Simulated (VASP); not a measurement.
# The band structure of Pb₂Ir₂O₇

Pb₂Ir₂O₇ in the cubic space group Fd3̄m, a = 10.300 Å. The plot shows bands calculated in VASP with the r²SCAN functional (4 × 4 × 4 k-points). Dots are the computed points. Zero is the top of the valence band.

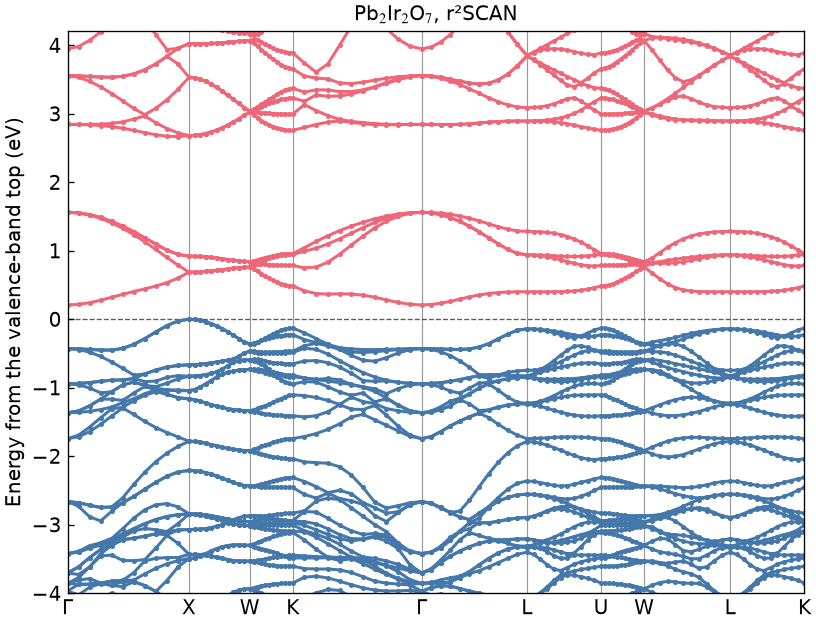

Along this path the valence-band top lies at X and the conduction-band bottom at Γ. The gap between them is 0.21 eV and indirect; the smallest vertical gap is 0.54 eV, at L. Spin–orbit coupling is left out; with Pb and Ir in the crystal it would split and shift some of these bands, gaps included.

```
point  highest filled (eV)  lowest empty (eV)  difference (eV)
    Γ                −0.43               0.21             0.64
    X                 0.00               0.69             0.69
    W                −0.36               0.76             1.12
    K                −0.13               0.49             0.61
    L                −0.14               0.40             0.54
    U                −0.13               0.49             0.61
```

Measured cost: 29 min on 8 MPI ranks of Intel Xeon Platinum 8488C (Sapphire Rapids), shared host (VASP, SCF and bands, r2SCAN, Ir2Pb2O7, 22 atoms, k-mesh 4×4×4, cutoff 520 eV).
